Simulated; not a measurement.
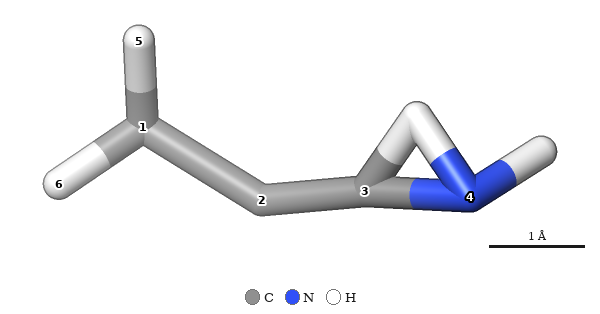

The structure as given in the input (stick view, seen at a tilt; atoms are numbered from 1 in the order of the input). Bond lengths as drawn: C–C 1.26 to 1.48 Å, C–H 1.06 to 1.11 Å, C–N 1.29 Å and H–N 1.02 Å.

Geometry relaxation of C$_{3}$H$_{4}$N (charge −1)

C$_{3}$H$_{4}$N, charge −1, computed with RKS PBE-D4/def2-SVPD.

Figures and captions count atoms from 1; the log counts them from 0 in places.

## Input file
```yaml
crystal:
  periodic: [false, false, false]
  atoms:
    - {symbol: C, position_ang: [-0.063616, 1.303013, -0.302193]}
    - {symbol: C, position_ang: [-0.130018, 0.119596, 0.579266]}
    - {symbol: C, position_ang: [0.145018, -1.104485, 0.504410]}
    - {symbol: N, position_ang: [0.485019, -2.342912, 0.574060]}
    - {symbol: H, position_ang: [0.365640, 1.107091, -1.304260]}
    - {symbol: H, position_ang: [0.538112, 2.113269, 0.137124]}
    - {symbol: H, position_ang: [0.291716, -1.805919, -0.276660]}
    - {symbol: H, position_ang: [-0.284874, -2.944761, 0.284990]}
basis:
  gaussian: {orbitals: def2-SVPD}
total_charge: -1
hamiltonian: {xc: pbe, dispersion: d4}
relax: {f_tol: 0.03, max_steps: 250}
```

Run as:
```bash
dft run in.yaml --threads 2 --pin off --events-out ev --progress --plain --max-ram 4352MiB
```

## Log
```
Functional definition: PBE
  name "PBE"
  cite "Perdew, Burke & Ernzerhof, Phys. Rev. Lett. 77, 3865 (1996) doi:10.1103/PhysRevLett.77.3865"
  parent pbe
  parameter kappa = 0.804
  parameter beta = 0.06672455060314922
  exchange = pbe_x(kappa = kappa, mu = beta*pi^2/3)
  correlation = pbe_c(beta = beta)
938 factors; their error is unknown
mean field evaluation 1: about -4642.8188 eV, gradient 4.9e1 eV
mean field evaluation 2: about -4579.8726 eV, gradient 1.3e2 eV
mean field evaluation 4: about -4649.2198 eV, gradient 1.6e1 eV
mean field evaluation 8: about -4649.8426 eV, gradient 4.0e-1 eV
mean field evaluation 16: about -4649.7944 eV, gradient 2.4e-4 eV
mean field -4649.79444766 eV, -170.8767942075 hartree, gradient 2.1e-5 eV, S^2 0.000000; 1 other end points of the search recorded, 0 dependent functions left out
the calculation of the forces begins
reference -4649.79448729 eV, -170.8767956640 hartree; 15, 15 occupied and 97, 97 virtual orbitals, 938 factors
relax step   1: F+E_penalty+E_count = -4649.93212838 eV  Δ(F+E_penalty+E_count) = +0.000e0 eV  max|allowed force component| = 8.758e0 eV/Å  Δτ_max = 0.0000 Å  (49 SCF iters, accepted)
these checks for a lower state are left out or cut short: starts, cluster_reference, orbital_swaps, neighbouring_geometries, increment
938 factors; their error is unknown
mean field evaluation 32: about -4651.3702 eV, gradient 1.4e-5 eV
mean field -4651.37020525 eV, -170.9347022311 hartree, gradient 1.4e-5 eV, S^2 0.000000; 0 other end points of the search recorded, 0 dependent functions left out
[... from here on the field's lines of each further geometry are left out, up to the last ...]
relax step   2: F+E_penalty+E_count = -4651.50533766 eV  Δ(F+E_penalty+E_count) = -1.573e0 eV  max|allowed force component| = 4.236e0 eV/Å  Δτ_max = 0.1944 Å  (39 SCF iters, accepted)
relax step   3: F+E_penalty+E_count = -4652.34009812 eV  Δ(F+E_penalty+E_count) = -8.348e-1 eV  max|allowed force component| = 2.299e0 eV/Å  Δτ_max = 0.1982 Å  (38 SCF iters, accepted)
relax step   4: F+E_penalty+E_count = -4652.91068702 eV  Δ(F+E_penalty+E_count) = -5.706e-1 eV  max|allowed force component| = 2.974e0 eV/Å  Δτ_max = 0.1948 Å  (36 SCF iters, accepted)
relax step   5: F+E_penalty+E_count = -4653.58720447 eV  Δ(F+E_penalty+E_count) = -6.765e-1 eV  max|allowed force component| = 2.327e0 eV/Å  Δτ_max = 0.2000 Å  (38 SCF iters, accepted)
relax step   6: F+E_penalty+E_count = -4653.96242767 eV  Δ(F+E_penalty+E_count) = -3.752e-1 eV  max|allowed force component| = 1.593e0 eV/Å  Δτ_max = 0.1948 Å  (37 SCF iters, accepted)
relax step   7: F+E_penalty+E_count = -4654.20682299 eV  Δ(F+E_penalty+E_count) = -2.444e-1 eV  max|allowed force component| = 1.517e0 eV/Å  Δτ_max = 0.1950 Å  (39 SCF iters, accepted)
relax step   8: F+E_penalty+E_count = -4654.49580944 eV  Δ(F+E_penalty+E_count) = -2.890e-1 eV  max|allowed force component| = 1.448e0 eV/Å  Δτ_max = 0.2000 Å  (38 SCF iters, accepted)
relax step   9: F+E_penalty+E_count = -4654.62032760 eV  Δ(F+E_penalty+E_count) = -1.245e-1 eV  max|allowed force component| = 1.694e0 eV/Å  Δτ_max = 0.1446 Å  (38 SCF iters, accepted)
relax step  10: F+E_penalty+E_count = -4654.71511493 eV  Δ(F+E_penalty+E_count) = -9.479e-2 eV  max|allowed force component| = 1.034e0 eV/Å  Δτ_max = 0.0720 Å  (32 SCF iters, accepted)
relax step  11: F+E_penalty+E_count = -4654.74402478 eV  Δ(F+E_penalty+E_count) = -2.891e-2 eV  max|allowed force component| = 8.057e-1 eV/Å  Δτ_max = 0.0659 Å  (31 SCF iters, accepted)
relax step  12: F+E_penalty+E_count = -4654.68841637 eV  Δ(F+E_penalty+E_count) = +5.561e-2 eV  max|allowed force component| = 7.007e-1 eV/Å  Δτ_max = 0.1531 Å  (37 SCF iters, rejected (line search))
relax step  13: F+E_penalty+E_count = -4654.76144492 eV  Δ(F+E_penalty+E_count) = -1.742e-2 eV  max|allowed force component| = 1.080e-1 eV/Å  Δτ_max = 0.0407 Å  (31 SCF iters, accepted)
relax step  14: F+E_penalty+E_count = -4654.75974685 eV  Δ(F+E_penalty+E_count) = +1.698e-3 eV  max|allowed force component| = 1.362e-1 eV/Å  Δτ_max = 0.0400 Å  (32 SCF iters, rejected (line search))
the calculation of the forces begins
reference -4654.62670475 eV, -171.0543763803 hartree; 15, 15 occupied and 97, 97 virtual orbitals, 938 factors
relax step  15: F+E_penalty+E_count = -4654.76253453 eV  Δ(F+E_penalty+E_count) = -1.090e-3 eV  max|allowed force component| = 2.671e-2 eV/Å  Δτ_max = 0.0113 Å  (34 SCF iters, accepted)
```

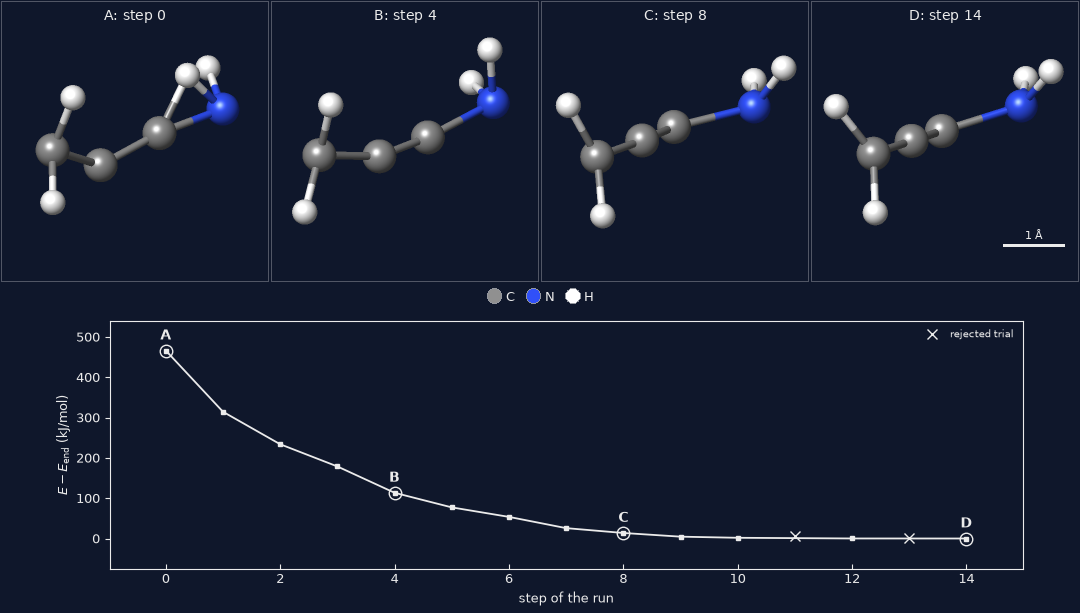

Frames of the relaxation (ball-and-stick view, seen at a tilt) above the curves, on which the letters mark them (the first geometry is step 0 here and step 1 in the log).

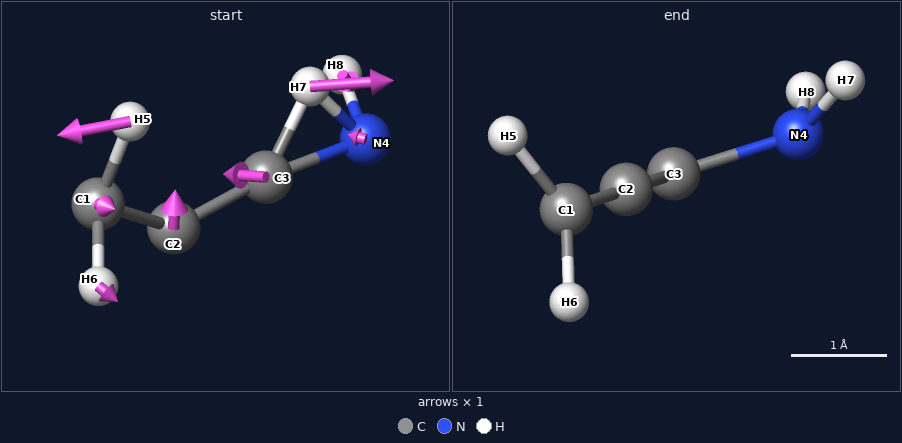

Before (left) and after (right) the relaxation, at one scale (ball-and-stick view, seen at a tilt). The pink arrows give the displacements, at true length. H7 moves most after the best rigid fit: 0.89 Å. By element the largest moves are H 0.89 Å, C 0.58 Å, N 0.20 Å. Distances before and after: C3–H7 1.060 → 2.094 Å, C3–N4 1.286 → 1.415 Å, C1–C2 1.477 → 1.356 Å, C2–C3 1.257 → 1.300 Å. Bonds break: C3–H7 (1.06 → 2.09 Å). Among the angles that change: C3–N4–H7 53.2° → 116.5°, C2–C3–N4 172.9° → 127.0°, C1–C2–C3 137.3° → 174.4°. After 14 geometry steps the energy has fallen by 466.1 kJ/mol. Largest force component: 8.8 eV/Å at the start, 0.027 eV/Å at the end. The line search rejected the trial steps at points 11, 13 (counted from 0) and went back. (Atoms are counted from 1 in the order of the input.)

```
938 factors; their error is unknown
mean field -4654.62666553 eV, -171.0543749390 hartree, gradient 2.3e-5 eV, S^2 0.000000; 1 other end points of the search recorded, 0 dependent functions left out
the calculation of the forces begins
reference -4654.62670475 eV, -171.0543763802 hartree; 15, 15 occupied and 97, 97 virtual orbitals, 938 factors
Total energy: -4654.76257375 eV, -171.0593694741 hartree
Atom 0 at     0.240464     1.349221    -0.311731 Å, force    -0.012169     0.006597    -0.010922 eV/Å
Atom 1 at    -0.055681     0.095836     0.113331 Å, force     0.025511     0.016300    -0.008473 eV/Å
Atom 2 at    -0.446129    -1.057916     0.568089 Å, force    -0.026714    -0.017884     0.015412 eV/Å
Atom 3 at     0.266985    -2.279002     0.517169 Å, force    -0.005848     0.006072    -0.004573 eV/Å
Atom 4 at    -0.080751     1.735050    -1.302077 Å, force     0.008005    -0.004453     0.014773 eV/Å
Atom 5 at     0.787873     2.081636     0.317528 Å, force    -0.002058    -0.005810    -0.003862 eV/Å
Atom 6 at     0.965782    -2.375112    -0.241729 Å, force     0.000238    -0.007825    -0.001506 eV/Å
Atom 7 at    -0.331547    -3.104821     0.536157 Å, force     0.013036     0.007003    -0.000848 eV/Å
Dipole moment:     0.268667    -0.447774    -0.267556 e Å
```

## Trajectory as extended XYZ (Å, eV, eV/Å), 15 frames, from step=1 to step=15
```
8
Properties=species:S:1:pos:R:3:forces:R:3 step=1 energy=-4649.93213
C    -0.0636    1.3030   -0.3022   -0.6019  -0.3307   1.2020
C    -0.1300    0.1196    0.5793    1.0487   2.5214  -2.4126
C     0.1450   -1.1045    0.5044   -2.8901   7.6807   6.3401
N     0.4850   -2.3429    0.5741    2.6771  -6.5390   2.8144
H     0.3656    1.1071   -1.3043    0.1787  -0.3662  -0.0879
H     0.5381    2.1133    0.1371   -0.2453   0.5394   0.3073
H     0.2917   -1.8059   -0.2767    1.1094  -1.8973  -8.7576
H    -0.2849   -2.9448    0.2850   -1.2767  -1.6082   0.5942
8
Properties=species:S:1:pos:R:3:forces:R:3 step=2 energy=-4651.50534
C    -0.0643    1.3455   -0.3035    0.0761  -0.2761   1.1426
C    -0.0124    0.1543    0.5348    0.7620   0.4192  -2.0579
C     0.1808   -1.1088    0.4873   -1.5007   4.2362   3.8790
N     0.4790   -2.4334    0.5565    0.0901  -2.3301   0.1594
H     0.4251    1.1507   -1.2858   -0.0053   0.0861   0.0545
H     0.4054    2.2471    0.1666   -0.3648  -0.0886  -0.0708
H     0.3293   -1.8903   -0.3846    0.9339  -1.9664  -3.6688
H    -0.3960   -3.0203    0.4255    0.0087  -0.0802   0.5619
8
Properties=species:S:1:pos:R:3:forces:R:3 step=3 energy=-4652.34010
C    -0.0536    1.3737   -0.2880    0.1034  -0.1769   0.5486
C     0.0880    0.1699    0.4626    0.2317  -0.8749  -1.2152
C     0.1876   -1.1042    0.4887   -0.6976   2.2486   2.2182
N     0.4384   -2.4929    0.5609   -0.6637   0.3956  -1.8471
H     0.4199    1.2415   -1.2852   -0.0964   0.2261  -0.0875
H     0.3159    2.2956    0.1991   -0.0463   0.1553   0.0731
H     0.4468   -2.0148   -0.4845    0.6315  -2.2992   0.1719
H    -0.4960   -3.0240    0.5431    0.5374   0.3254   0.1379
8
Properties=species:S:1:pos:R:3:forces:R:3 step=4 energy=-4652.91069
C    -0.0419    1.3968   -0.2730    0.1561   0.2812   0.1609
C     0.1184    0.1781    0.4169    0.1238  -0.8514  -0.7501
C     0.1621   -1.0802    0.5234   -0.5032   0.6793   1.6670
N     0.4052   -2.4973    0.5585   -0.1633   1.7507  -2.9742
H     0.3841    1.3093   -1.3019   -0.1633   0.2361   0.0642
H     0.3038    2.3257    0.2261   -0.0062   0.0142   0.0294
H     0.5434   -2.1764   -0.5345    0.0605  -2.4049   1.9319
H    -0.5282   -3.0111    0.5812    0.4956   0.2948  -0.1292
8
Properties=species:S:1:pos:R:3:forces:R:3 step=5 energy=-4653.58720
C    -0.0331    1.4325   -0.2779    0.1310  -0.2260   0.2735
C     0.1203    0.1583    0.3280    0.2611  -0.5361  -0.3932
C     0.1151   -1.0803    0.5765   -0.7206   1.2502   0.6807
N     0.3975   -2.4685    0.5353    0.0857   0.9378  -2.3271
H     0.3777    1.4274   -1.3158   -0.2296   0.1237   0.0351
H     0.3016    2.3384    0.2714    0.1045  -0.1048   0.0777
H     0.5781   -2.3732   -0.5432   -0.0767  -1.5127   1.8729
H    -0.5101   -2.9897    0.6225    0.4445   0.0678  -0.2196
8
Properties=species:S:1:pos:R:3:forces:R:3 step=6 energy=-4653.96243
C    -0.0203    1.4618   -0.2679    0.2811  -0.5465   0.0452
C     0.1242    0.1544    0.2585    0.1990   0.3608  -0.0285
C     0.0399   -1.0522    0.6256   -0.8070   0.2619  -0.4050
N     0.3767   -2.4141    0.5103    0.2880  -0.1462  -1.3639
H     0.3287    1.4975   -1.3311   -0.4504   0.1807   0.1093
H     0.3406    2.3396    0.3078    0.2914  -0.1277   0.0741
H     0.6391   -2.5575   -0.5277   -0.1101  -0.0486   1.5934
H    -0.4819   -2.9845    0.6212    0.3081   0.0656  -0.0246
8
Properties=species:S:1:pos:R:3:forces:R:3 step=7 energy=-4654.20682
C     0.0107    1.4925   -0.2452    0.5782  -1.1469  -0.3227
C     0.0913    0.1448    0.1954    0.1605   0.8377   0.0217
C    -0.0775   -1.0522    0.6101   -0.7400   0.3532  -0.5920
N     0.3483   -2.3864    0.5371    0.3639  -0.6508  -1.3792
H     0.1627    1.5823   -1.3700   -0.5033   0.2262   0.7677
H     0.5055    2.3105    0.3369    0.1068  -0.3254  -0.1739
H     0.7870   -2.6408   -0.4319   -0.3406   0.5344   1.5172
H    -0.4810   -3.0056    0.5643    0.3746   0.1717   0.1613
8
Properties=species:S:1:pos:R:3:forces:R:3 step=8 energy=-4654.49581
C     0.0611    1.4615   -0.2422    0.5963  -0.3393  -0.5782
C     0.0184    0.1293    0.1504    0.2493   0.7513  -0.2416
C    -0.2376   -1.0628    0.5372   -0.6254   0.1635   0.1591
N     0.3362   -2.3405    0.5681    0.3705  -0.7419  -1.4485
H     0.0360    1.6800   -1.3631   -0.2361  -0.0331   0.9179
H     0.6760    2.2060    0.3360   -0.2644  -0.3272  -0.2102
H     0.8778   -2.5901   -0.3383   -0.2859   0.4667   1.1306
H    -0.4209   -3.0385    0.5487    0.1958   0.0599   0.2709
8
Properties=species:S:1:pos:R:3:forces:R:3 step=9 energy=-4654.62033
C     0.1447    1.4221   -0.2628    0.2487   0.0395  -0.8617
C    -0.0251    0.1115    0.0984    0.0737   0.2976  -0.1628
C    -0.3765   -1.0689    0.4975   -0.0438   0.0613   0.2332
N     0.3231   -2.3043    0.5288   -1.6943  -0.1371   1.2940
H    -0.0441    1.7634   -1.3460    0.1285  -0.2530   1.0972
H     0.7678    2.1271    0.3495   -0.3363  -0.2087  -0.2038
H     0.8992   -2.5139   -0.2491    1.3962  -0.0817  -1.5827
H    -0.3421   -3.0921    0.5805    0.2272   0.2822   0.1866
8
Properties=species:S:1:pos:R:3:forces:R:3 step=10 energy=-4654.71511
C     0.2032    1.3884   -0.2879    0.0185  -0.0012  -0.6731
C    -0.0316    0.0963    0.0895   -0.0810   0.5071  -0.0974
C    -0.4305   -1.0621    0.5301    0.2351  -0.0902  -0.0313
N     0.2887   -2.2872    0.5147   -0.2408  -0.3170  -0.0785
H    -0.0522    1.7709   -1.3414    0.2103  -0.3003   1.0339
H     0.7603    2.1136    0.3638   -0.2291  -0.2417  -0.2769
H     0.9329   -2.4688   -0.2827   -0.0590   0.2229   0.1398
H    -0.3238   -3.1062    0.6107    0.1459   0.2203  -0.0167
8
Properties=species:S:1:pos:R:3:forces:R:3 step=11 energy=-4654.74402
C     0.2181    1.3632   -0.2959    0.1807   0.8057  -0.6163
C    -0.0274    0.1001    0.0961   -0.1706  -0.3194   0.1080
C    -0.4304   -1.0533    0.5335    0.0108  -0.3693   0.1772
N     0.2677   -2.2872    0.5189    0.1393   0.0083  -0.3170
H    -0.0843    1.7569   -1.3107    0.1439  -0.1809   0.4967
H     0.7789    2.0952    0.3333   -0.1249  -0.1086  -0.0989
H     0.9670   -2.4233   -0.2494   -0.2567   0.0396   0.2972
H    -0.3426   -3.1067    0.5707    0.0775   0.1246  -0.0470
8
Properties=species:S:1:pos:R:3:forces:R:3 step=12 energy=-4654.68842 accepted=F
C     0.3405    1.3042   -0.3665   -0.7007  -0.4685   0.6369
C    -0.0784    0.0944    0.1405    0.4911   0.3357  -0.2455
C    -0.4493   -1.0532    0.6339    0.1245   0.2101  -0.4615
N     0.2616   -2.2759    0.5126   -0.2356  -0.0849   0.3598
H    -0.1149    1.7344   -1.2789   -0.0035  -0.0770  -0.1995
H     0.7504    2.0894    0.3020    0.2415  -0.0597   0.0149
H     0.9821   -2.3534   -0.2204    0.0602   0.1605  -0.1878
H    -0.3452   -3.0949    0.4736    0.0225  -0.0162   0.0826
8
Properties=species:S:1:pos:R:3:forces:R:3 step=13 energy=-4654.76145
C     0.2350    1.3556   -0.3096   -0.0433  -0.0743  -0.0527
C    -0.0581    0.0972    0.1125    0.0714   0.0836  -0.0488
C    -0.4442   -1.0594    0.5639   -0.0035  -0.0224   0.0279
N     0.2680   -2.2831    0.5199   -0.0104   0.0384  -0.0677
H    -0.0843    1.7428   -1.3037    0.0363  -0.0437   0.1080
H     0.7943    2.0835    0.3159   -0.0353  -0.0252  -0.0115
H     0.9707   -2.3845   -0.2377   -0.0471   0.0089   0.0439
H    -0.3345   -3.1072    0.5356    0.0319   0.0348   0.0010
8
Properties=species:S:1:pos:R:3:forces:R:3 step=14 energy=-4654.75975 accepted=F
C     0.2560    1.3440   -0.3173   -0.0289   0.1362   0.0166
C    -0.0431    0.0955    0.1149    0.0136  -0.0337   0.0282
C    -0.4355   -1.0543    0.5770   -0.0561  -0.0812  -0.0549
N     0.2674   -2.2813    0.5129   -0.0295   0.0111   0.0798
H    -0.0732    1.7271   -1.3065    0.0009  -0.0006   0.0246
H     0.7585    2.0966    0.3282    0.0379  -0.0502  -0.0561
H     0.9523   -2.3781   -0.2561    0.0281  -0.0255  -0.0240
H    -0.3354   -3.1045    0.5437    0.0340   0.0439  -0.0140
8
Properties=species:S:1:pos:R:3:forces:R:3 step=15 energy=-4654.76253
C     0.2405    1.3492   -0.3117   -0.0122   0.0066  -0.0109
C    -0.0557    0.0958    0.1133    0.0255   0.0163  -0.0085
C    -0.4461   -1.0579    0.5681   -0.0267  -0.0179   0.0154
N     0.2670   -2.2790    0.5172   -0.0058   0.0061  -0.0046
H    -0.0808    1.7350   -1.3021    0.0080  -0.0045   0.0148
H     0.7879    2.0816    0.3175   -0.0021  -0.0058  -0.0039
H     0.9658   -2.3751   -0.2417    0.0002  -0.0078  -0.0015
H    -0.3315   -3.1048    0.5362    0.0130   0.0070  -0.0008
```

## Summary

| quantity | value |
| --- | --- |
| outcome | converged |
| total energy | −4654.7626 eV |
| mean-field energy | −4654.6267 eV |
| dispersion energy | −0.1359 eV |
| SCF solution under orbital rotations | stable |
| largest force (length of the vector) at the end | 0.036 eV/Å |
| hardware | 2 threads of Arm Neoverse V1, 23 GiB of memory available, shared host |
| wall time | 24 s (CPU time 45 s) |
| peak memory | 0.12 GiB |
